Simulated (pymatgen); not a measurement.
# Site occupancy in a powder pattern: Sc for In in InBi

InBi (space group P4/nmm, No. 129), with a = 4.959 Å and c = 4.840 Å. Kinematic patterns for Co Kα₁ radiation (1.7890 Å), with 5 %, 20 % and 40 % of the In atoms replaced at random by Sc. Each pattern is scaled to its strongest line.

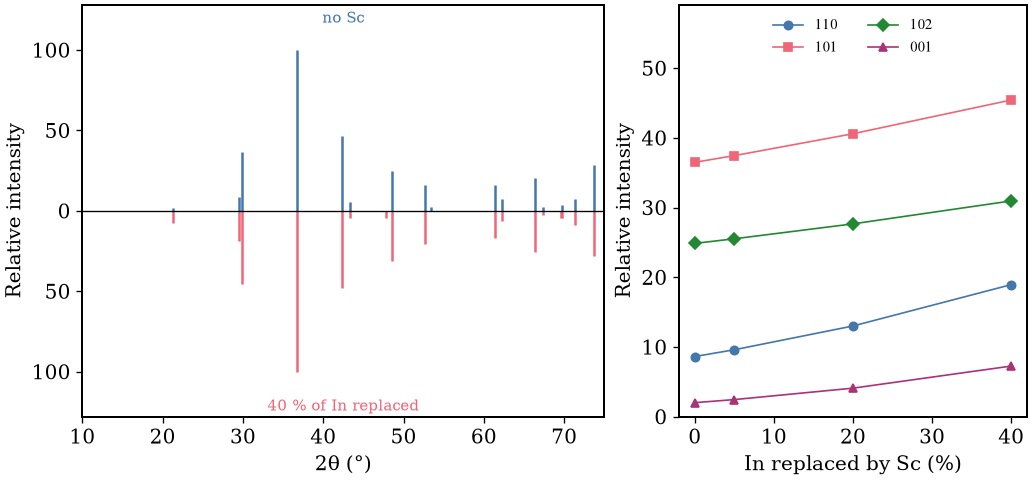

(110) at 29.56° changes most, from 9 % of the strongest line to 19 %. Sc has 21 electrons, In 49, so the site scatters X-rays less strongly, and lines in which it adds to or cancels the other atoms grow or fade. The cell was kept fixed, so the lines stay where they are; in a real solid solution the lattice constants would change too and shift them.

Unless a measurement is named, the values are calculated.

What the underlying runs cost (pymatgen, X-ray powder pattern, InBi): 4 runs, 1.2 to 1.3 s each, on 1 thread of Arm Neoverse V2, shared host.
